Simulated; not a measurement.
## Run report: Ti12S, geometry relaxation (part 1 of 2)

Ti12S (slab, 13 atoms in the cell), computed with DFT PBE, scalar-relativistic, plane waves, PAW, PAW set soft_1, no spin polarisation.

The structure derives from an entry of the Crystallography Open Database. The input holds or restrains some coordinates. Forces given for the steps count only the free coordinates. Figures and captions count atoms from 1; the log counts them from 0 in places.

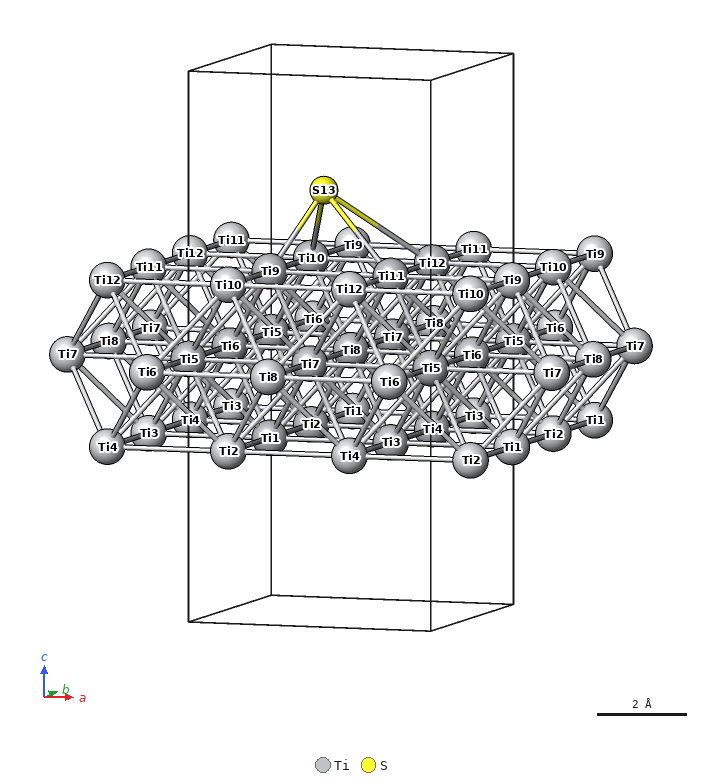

*The input geometry (ball-and-stick view of the cell of the calculation, with the vacuum cut short, seen slightly off an axis; neighbours outside the cell are drawn fainter; atoms are numbered from 1 in the order of the input). An atom can appear more than once, as a periodic image.*

Near neighbours in the periodic cell (some may lie outside the picture): Ti has 8 Ti at 2.80 to 2.91 Å; Ti has 12 Ti at 2.80 to 2.91 Å; Ti has 1 S at 2.25 to 3.27 Å and 8 Ti at 2.80 to 2.91 Å; S has 4 Ti at 2.25 to 3.27 Å.

**The input**
```yaml
crystal:
  lattice:
    - [5.8150893848, 0.0, 0.0]
    - [0.0, 5.8150893848, 0.0]
    - [0.0, 0.0, 19.3059824399]
  atoms:
    - { symbol: Ti, position: [0.25, 0.25, 0.2071896632] }
    - { symbol: Ti, position: [0.25, 0.75, 0.2071896632] }
    - { symbol: Ti, position: [0.75, 0.25, 0.2071896632] }
    - { symbol: Ti, position: [0.75, 0.75, 0.2071896632] }
    - { symbol: Ti, position: [0.0, 0.0, 0.3057583539] }
    - { symbol: Ti, position: [0.0, 0.5, 0.3057583539] }
    - { symbol: Ti, position: [0.5, 0.0, 0.3057583539] }
    - { symbol: Ti, position: [0.5, 0.5, 0.3057583539] }
    - { symbol: Ti, position: [0.25, 0.25, 0.4043297182] }
    - { symbol: Ti, position: [0.25, 0.75, 0.4043297182] }
    - { symbol: Ti, position: [0.75, 0.25, 0.4043297182] }
    - { symbol: Ti, position: [0.75, 0.75, 0.4043297182] }
    - { symbol: S, position: [0.4166666667, 0.4166666667, 0.4969724874] }
basis:
  ecutwfc: 420
kpoints:
  mp_grid: { grid: [5, 5, 1] }
hamiltonian:
  xc: pbe
  pseudopotentials: { kind: paw, paw: { folder: soft_1 } }
scf:
  occupations: { method: gaussian, width: 0.1 }
output:
  forces: true
  eigenvalues: true
relax:
  adjacent_minimum: "off"
  f_tol: 0.025
  max_steps: 16
  constraints:
    - { sites: [0, 1, 2, 3, 4, 5, 6, 7, 8, 9, 10, 11] }
    - { sites: [12], fix: xy }
efield:
  axis: 3
  dipole_correction: true
  ramp_width: 0.04
```

Command:
```bash
dft run input.yaml --threads 4 --pin off --max-ram 12288MiB --backend cpu --events-out ev --progress --plain --runs-dir out
```

**The program's output**
```
Engine: dft, x86_64-unknown-linux-gnu
Pseudopotentials: kind: paw
Pseudopotential: Ti, paw, valence charge 12, recommended cutoff 420 eV (normal), [file]
Pseudopotential: S, paw, valence charge 6, recommended cutoff 420 eV (normal), [file]
Functional definition: PBE
  parameter kappa = 0.804
  parameter beta = 0.06672455060314922
  exchange = pbe_x(kappa = kappa, mu = beta*pi^2/3)
  correlation = pbe_c(beta = beta)
Crystal: 13 atoms, lattice volume = 652.837 Å³
Basis set: ecut = 420 eV, 12829 PW (Γ), exchange–correlation on 80×80×270 points (8 copies of the dense FFT grid, shifted against one another)
Bands: 90, of which v1, the nominal top of the filled ones, is band 75 counted from 1 (74 counted from 0)
Symmetry: 2 space group operations
Space group: Cm (ITA 8), of the structure as read, at distance tolerance 8.7e-5 Å
k-points: 9 of 25 (time reversal used)
Non-local potential: Ti, projectors of the file, l = 0: 3, l = 1: 2, l = 2: 3, l = 3: 1
Non-local potential: S, projectors of the file, l = 0: 2, l = 1: 2, l = 2: 1
PAW form: soft (Blöchl's): semilocal exchange-correlation on the pseudo side does not see the compensation charge
PAW one-centre angular grid: Ti, 590 points (default); XC on 64 Gauss nodes
PAW one-centre angular grid: S, 110 points (default); XC on 64 Gauss nodes
Initial density: superposition of atomic densities (neutral atoms: chi_scale 0, normalization atom)
Initial wavefunctions: pseudopotential atomic-orbital guess
Functional: x = pbe(κ = 0.804, μ = 0.2195149727645171), c = pbe(β = 0.06672455060314922)
SCF iter   1: F=—  HF=-30909.614389 eV  |F-HF|=—  |Δ(HF+E_count)|=         —  Δρ=6.21e-2  dr2=1.54e2  ethr=3.10e-3  p=-0.000 e·Å  D=-3.31e-8 V/Å  ΔV_dip=0.00 eV  dr2_dipole=9.79e-1  V_vac-E_F(+/−)=8.19/8.19 eV  ⟨swp⟩=10.2  Hψ=3945  notcnv=0
efield: sawtooth ramp at fractional position 0.8321 (placed from the atoms, in the widest stretch of the axis that holds none; the zero of the levels goes with the place), width 0.0400; the density the first Hamiltonian is built on has a dipole p = -0.000 e·Å; the dipole correction subtracts the counter field D = -3.31e-8 V/Å, which shifts the + side's vacuum level by +0.00 eV against the − side's; the planar-averaged density in the ramp window peaks in size at 4.0e-7 e/Å³
preconditioner: auto → LDOS  [metal: Δε(μ)=0.041 eV  Ē_g=3.271 eV  σ=0.100 eV  W_gap=0.23  n_scr=92 (ndim 8)  ℏωp=10.7 eV  f_vac=0.547  D(μ)=7.90/eV (n_scr^D=36)  β→1.0]
SCF iter   2: F=—  HF=-30934.897992 eV  |F-HF|=—  |Δ(HF+E_count)|=    2.53e1  Δρ=1.05e-1  dr2=7.97e2  ethr=3.10e-3  p=-0.640 e·Å  D=-1.77e-1 V/Å  ΔV_dip=3.42 eV  dr2_dipole=1.49e2  V_vac-E_F(+/−)=1.81/-1.61 eV  ⟨swp⟩=14.7  Hψ=6222  notcnv=0  defer=61  recentre
SCF iter   3: F=—  HF=-30895.316084 eV  |F-HF|=—  |Δ(HF+E_count)|=    3.96e1  Δρ=1.75e-2  dr2=1.61e1  ethr=3.10e-3  p=-0.148 e·Å  D=-4.10e-2 V/Å  ΔV_dip=0.79 eV  dr2_dipole=9.53e-1  V_vac-E_F(+/−)=6.33/5.55 eV  ⟨swp⟩=11.6  Hψ=4511  notcnv=0  defer=25
SCF iter   4: F=—  HF=-30893.671326 eV  |F-HF|=—  |Δ(HF+E_count)|=    1.64e0  Δρ=7.15e-3  dr2=1.18e0  ethr=3.10e-3  p=0.254 e·Å  D=7.03e-2 V/Å  ΔV_dip=-1.36 eV  dr2_dipole=1.20e-1  V_vac-E_F(+/−)=5.32/6.66 eV  ⟨swp⟩=4.7  Hψ=1392  notcnv=0  defer=37
SCF iter   5: F=—  HF=-30893.554838 eV  |F-HF|=—  |Δ(HF+E_count)|=   1.16e-1  Δρ=5.09e-3  dr2=5.97e-1  ethr=7.86e-4  p=0.097 e·Å  D=2.70e-2 V/Å  ΔV_dip=-0.52 eV  dr2_dipole=2.41e-3  V_vac-E_F(+/−)=5.06/5.58 eV  ⟨swp⟩=5.1  Hψ=1249  notcnv=0  defer=35
SCF iter   6: F=—  HF=-30893.476724 eV  |F-HF|=—  |Δ(HF+E_count)|=   7.81e-2  Δρ=2.53e-3  dr2=1.44e-1  ethr=3.98e-4  p=-0.014 e·Å  D=-3.85e-3 V/Å  ΔV_dip=0.07 eV  dr2_dipole=3.99e-3  V_vac-E_F(+/−)=4.81/4.73 eV  ⟨swp⟩=2.8  Hψ=1180  notcnv=0  defer=30
SCF iter   7: F=—  HF=-30893.482516 eV  |F-HF|=—  |Δ(HF+E_count)|=   5.79e-3  Δρ=2.17e-3  dr2=7.62e-2  ethr=9.60e-5  p=-0.090 e·Å  D=-2.49e-2 V/Å  ΔV_dip=0.48 eV  dr2_dipole=3.34e-3  V_vac-E_F(+/−)=4.80/4.31 eV  ⟨swp⟩=2.4  Hψ=1158  notcnv=0  defer=29
SCF iter   8: F=—  HF=-30893.476342 eV  |F-HF|=—  |Δ(HF+E_count)|=   6.17e-3  Δρ=9.58e-4  dr2=5.57e-2  ethr=5.08e-5  p=-0.144 e·Å  D=-3.99e-2 V/Å  ΔV_dip=0.77 eV  dr2_dipole=1.91e-2  V_vac-E_F(+/−)=4.71/3.94 eV  ⟨swp⟩=2.7  Hψ=1146  notcnv=0  defer=20
SCF iter   9: F=—  HF=-30893.478080 eV  |F-HF|=—  |Δ(HF+E_count)|=   1.74e-3  Δρ=6.30e-4  dr2=3.06e-2  ethr=3.71e-5  p=-0.183 e·Å  D=-5.07e-2 V/Å  ΔV_dip=0.98 eV  dr2_dipole=1.24e-2  V_vac-E_F(+/−)=4.66/3.69 eV  ⟨swp⟩=2.4  Hψ=832  notcnv=0  defer=20
SCF iter  10: F=—  HF=-30893.478010 eV  |F-HF|=—  |Δ(HF+E_count)|=   7.00e-5  Δρ=3.96e-4  dr2=2.35e-3  ethr=2.04e-5  p=-0.163 e·Å  D=-4.52e-2 V/Å  ΔV_dip=0.87 eV  dr2_dipole=4.22e-4  V_vac-E_F(+/−)=4.70/3.83 eV  ⟨swp⟩=2.0  Hψ=886  notcnv=0  defer=20
SCF iter  11: F=—  HF=-30893.478692 eV  |F-HF|=—  |Δ(HF+E_count)|=   6.81e-4  Δρ=1.16e-4  dr2=1.61e-4  ethr=1.57e-6  p=-0.161 e·Å  D=-4.45e-2 V/Å  ΔV_dip=0.86 eV  dr2_dipole=1.97e-7  V_vac-E_F(+/−)=4.69/3.83 eV  ⟨swp⟩=2.1  Hψ=1077  notcnv=0  defer=20
SCF iter  12: F=—  HF=-30893.479206 eV  |F-HF|=—  |Δ(HF+E_count)|=   5.14e-4  Δρ=6.19e-5  dr2=6.84e-5  ethr=1.07e-7  p=-0.157 e·Å  D=-4.35e-2 V/Å  ΔV_dip=0.84 eV  dr2_dipole=8.87e-6  V_vac-E_F(+/−)=4.69/3.85 eV  ⟨swp⟩=3.3  Hψ=1185  notcnv=0  defer=20
SCF iter  13: F=-30893.479242 eV  HF=-30893.479238 eV  |F-HF|=3.56e-6  |Δ(HF+E_count)|=   3.22e-5  Δρ=2.58e-5  dr2=1.27e-5  ethr=1.04e-8  p=-0.156 e·Å  D=-4.33e-2 V/Å  ΔV_dip=0.84 eV  dr2_dipole=2.32e-6  V_vac-E_F(+/−)=4.69/3.85 eV  ⟨swp⟩=21.6  Hψ=5424  notcnv=0
SCF 1 converged in 13 iterations: F = -30893.479242 eV  dr2 = 1.27e-5
  greatest PAW one-centre occupation: 0.999 electrons in one spin orbital (limit 2), on the Ti atom at site 4 (counted from 0), in its partial waves of l = 0
relax step   1: F+E_penalty+E_count = -30893.47924188 eV  Δ(F+E_penalty+E_count) = +0.000e0 eV  max|allowed force component| = 2.350e-1 eV/Å  Δτ_max = 0.0000 Å  (13 SCF iters, dr2 threshold 1.56e-5 eV, accepted)
Initial density: handed on by an earlier stage of this run
Initial wavefunctions: those handed on with the density
iter 1 solved again at ethr=3.16e-6 eV; its pass at ethr=3.10e-3 eV (dr2=4.74e-3 eV) is discarded
SCF iter   1: F=—  HF=-30893.482382 eV  |F-HF|=—  |Δ(HF+E_count)|=         —  Δρ=5.30e-4  dr2=4.96e-3  ethr=3.16e-6  p=-0.156 e·Å  D=-4.33e-2 V/Å  ΔV_dip=0.84 eV  dr2_dipole=9.86e-6  V_vac-E_F(+/−)=4.69/3.85 eV  ⟨swp⟩=2.0  Hψ=2170  notcnv=0
efield: sawtooth ramp at fractional position 0.8321 (handed on by an earlier solve), width 0.0400; the density the first Hamiltonian is built on has a dipole p = -0.156 e·Å; the dipole correction subtracts the counter field D = -4.33e-2 V/Å, which shifts the + side's vacuum level by +0.84 eV against the − side's; the planar-averaged density in the ramp window peaks in size at 9.5e-6 e/Å³
preconditioner: auto → LDOS  [metal: Δε(μ)=0.001 eV  Ē_g=2.756 eV  σ=0.100 eV  W_gap=0.01  n_scr=92 (ndim 8)  ℏωp=10.7 eV  f_vac=0.568  D(μ)=30.57/eV (n_scr^D=260)  β→1.0]
SCF iter   2: F=—  HF=-30893.481924 eV  |F-HF|=—  |Δ(HF+E_count)|=   4.57e-4  Δρ=2.66e-4  dr2=8.36e-4  ethr=3.16e-6  p=-0.149 e·Å  D=-4.13e-2 V/Å  ΔV_dip=0.80 eV  dr2_dipole=6.37e-5  V_vac-E_F(+/−)=4.65/3.85 eV  ⟨swp⟩=3.0  Hψ=1058  notcnv=0
SCF iter   3: F=—  HF=-30893.482035 eV  |F-HF|=—  |Δ(HF+E_count)|=   1.10e-4  Δρ=1.06e-4  dr2=2.57e-4  ethr=5.57e-7  p=-0.151 e·Å  D=-4.18e-2 V/Å  ΔV_dip=0.81 eV  dr2_dipole=2.47e-5  V_vac-E_F(+/−)=4.66/3.85 eV  ⟨swp⟩=3.0  Hψ=1283  notcnv=0
SCF iter   4: F=—  HF=-30893.482019 eV  |F-HF|=—  |Δ(HF+E_count)|=   1.55e-5  Δρ=3.59e-5  dr2=4.46e-5  ethr=1.72e-7  p=-0.150 e·Å  D=-4.16e-2 V/Å  ΔV_dip=0.80 eV  dr2_dipole=8.89e-6  V_vac-E_F(+/−)=4.65/3.85 eV  ⟨swp⟩=2.0  Hψ=1047  notcnv=0
SCF iter   5: F=—  HF=-30893.482020 eV  |F-HF|=—  |Δ(HF+E_count)|=   7.54e-7  Δρ=1.96e-5  dr2=5.02e-6  ethr=2.97e-8  p=-0.150 e·Å  D=-4.15e-2 V/Å  ΔV_dip=0.80 eV  dr2_dipole=7.99e-7  V_vac-E_F(+/−)=4.65/3.85 eV  ⟨swp⟩=2.0  Hψ=1037  notcnv=0
SCF iter   6: F=-30893.482020 eV  HF=-30893.482020 eV  |F-HF|=2.66e-8  |Δ(HF+E_count)|=   1.27e-8  Δρ=4.34e-6  dr2=2.93e-7  ethr=2.30e-9  p=-0.150 e·Å  D=-4.15e-2 V/Å  ΔV_dip=0.80 eV  dr2_dipole=7.14e-8  V_vac-E_F(+/−)=4.65/3.85 eV  ⟨swp⟩=12.3  Hψ=3162  notcnv=0
SCF 2 converged in 6 iterations: F = -30893.482020 eV  dr2 = 2.93e-7
relax step   2: F+E_penalty+E_count = -30893.48201990 eV  Δ(F+E_penalty+E_count) = -2.778e-3 eV  max|allowed force component| = 3.104e-2 eV/Å  Δτ_max = 0.0207 Å  (6 SCF iters, dr2 threshold 3.45e-6 eV, accepted)
SCF iter   1: F=—  HF=-30893.481835 eV  |F-HF|=—  |Δ(HF+E_count)|=         —  Δρ=8.15e-5  dr2=1.17e-4  ethr=7.36e-7  p=-0.150 e·Å  D=-4.15e-2 V/Å  ΔV_dip=0.80 eV  dr2_dipole=2.63e-7  V_vac-E_F(+/−)=4.65/3.85 eV  ⟨swp⟩=2.0  Hψ=1232  notcnv=0
efield: sawtooth ramp at fractional position 0.8321 (handed on by an earlier solve), width 0.0400; the density the first Hamiltonian is built on has a dipole p = -0.150 e·Å; the dipole correction subtracts the counter field D = -4.15e-2 V/Å, which shifts the + side's vacuum level by +0.80 eV against the − side's; the planar-averaged density in the ramp window peaks in size at 7.6e-6 e/Å³
preconditioner: auto → LDOS  [metal: Δε(μ)=0.004 eV  Ē_g=2.758 eV  σ=0.100 eV  W_gap=0.02  n_scr=92 (ndim 8)  ℏωp=10.7 eV  f_vac=0.568  D(μ)=30.55/eV (n_scr^D=260)  β→1.0]
SCF iter   2: F=—  HF=-30893.481828 eV  |F-HF|=—  |Δ(HF+E_count)|=   7.18e-6  Δρ=4.23e-5  dr2=2.13e-5  ethr=7.77e-8  p=-0.149 e·Å  D=-4.12e-2 V/Å  ΔV_dip=0.80 eV  dr2_dipole=1.27e-6  V_vac-E_F(+/−)=4.65/3.85 eV  ⟨swp⟩=3.0  Hψ=1226  notcnv=0
SCF iter   3: F=—  HF=-30893.482068 eV  |F-HF|=—  |Δ(HF+E_count)|=   2.40e-4  Δρ=1.64e-5  dr2=6.09e-6  ethr=1.42e-8  p=-0.149 e·Å  D=-4.13e-2 V/Å  ΔV_dip=0.80 eV  dr2_dipole=5.78e-7  V_vac-E_F(+/−)=4.65/3.85 eV  ⟨swp⟩=3.0  Hψ=1315  notcnv=0
SCF iter   4: F=—  HF=-30893.482067 eV  |F-HF|=—  |Δ(HF+E_count)|=   2.81e-7  Δρ=5.42e-6  dr2=1.01e-6  ethr=4.06e-9  p=-0.149 e·Å  D=-4.13e-2 V/Å  ΔV_dip=0.80 eV  dr2_dipole=1.86e-7  V_vac-E_F(+/−)=4.65/3.85 eV  ⟨swp⟩=2.0  Hψ=1028  notcnv=0
SCF iter   5: F=-30893.482067 eV  HF=-30893.482068 eV  |F-HF|=5.85e-8  |Δ(HF+E_count)|=   6.43e-8  Δρ=2.30e-6  dr2=7.10e-8  ethr=6.67e-11  p=-0.149 e·Å  D=-4.13e-2 V/Å  ΔV_dip=0.80 eV  dr2_dipole=1.16e-8  V_vac-E_F(+/−)=4.65/3.85 eV  ⟨swp⟩=8.7  Hψ=3380  notcnv=0
SCF 3 converged in 5 iterations: F = -30893.482067 eV  dr2 = 7.10e-8
relax step   3: F+E_penalty+E_count = -30893.48206749 eV  Δ(F+E_penalty+E_count) = -4.759e-5 eV  max|allowed force component| = 2.059e-4 eV/Å  Δτ_max = 0.0031 Å  (5 SCF iters, accepted)
```

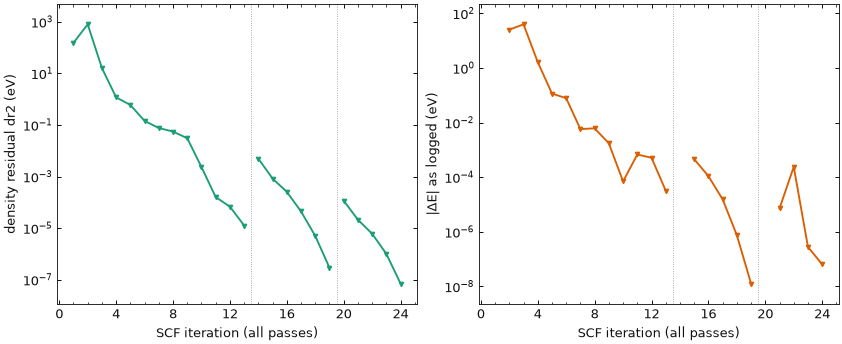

*Convergence of the self-consistent field: density residual dr2 and size of the energy change against the SCF iteration. The dotted lines part the SCF passes of the relaxation: geometry steps, rejected trials and re-solves on a re-selected basis.*

The passes take 13, 6 and 5 iterations.

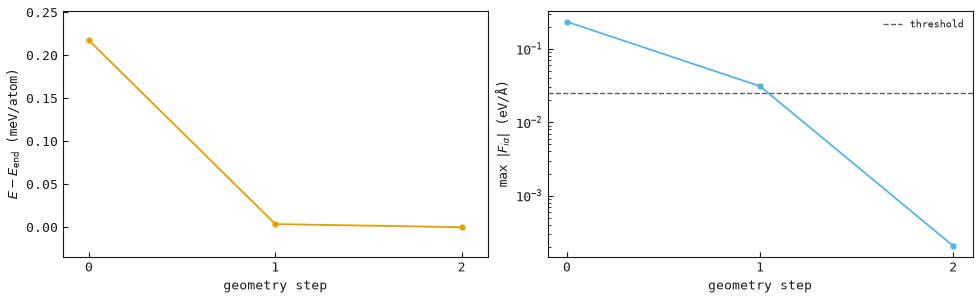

*Progress of the restrained relaxation, step by step (the first geometry is step 0 here and step 1 in the log).*

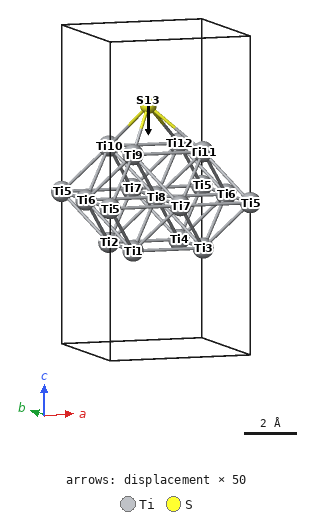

*The starting structure with the displacements as black arrows, magnified 50 times (ball-and-stick view of the cell of the calculation, with the vacuum cut short, seen slightly off an axis).*

Over 2 geometry steps the energy falls by 0.2 meV per atom. Largest force component: 0.23 eV/Å at the start, 0.00021 eV/Å at the end. S13 moves most: 0.024 Å. Ti stays in place. The cell stays as it was. Among the contacts that change: Ti9–S13 2.253 → 2.235 Å, Ti10–S13 2.810 → 2.795 Å, Ti12–S13 3.273 → 3.260 Å. (Atoms are counted from 1 in the order of the input.)

Run time: a run of the PBE relaxation behind this (13 atoms in its input) took 50 s of wall time on 4 threads of Intel Xeon Platinum 8259CL (Skylake/Cascade Lake), with a peak memory of 1.6 GiB. The host was shared with other jobs. The program was a development build.
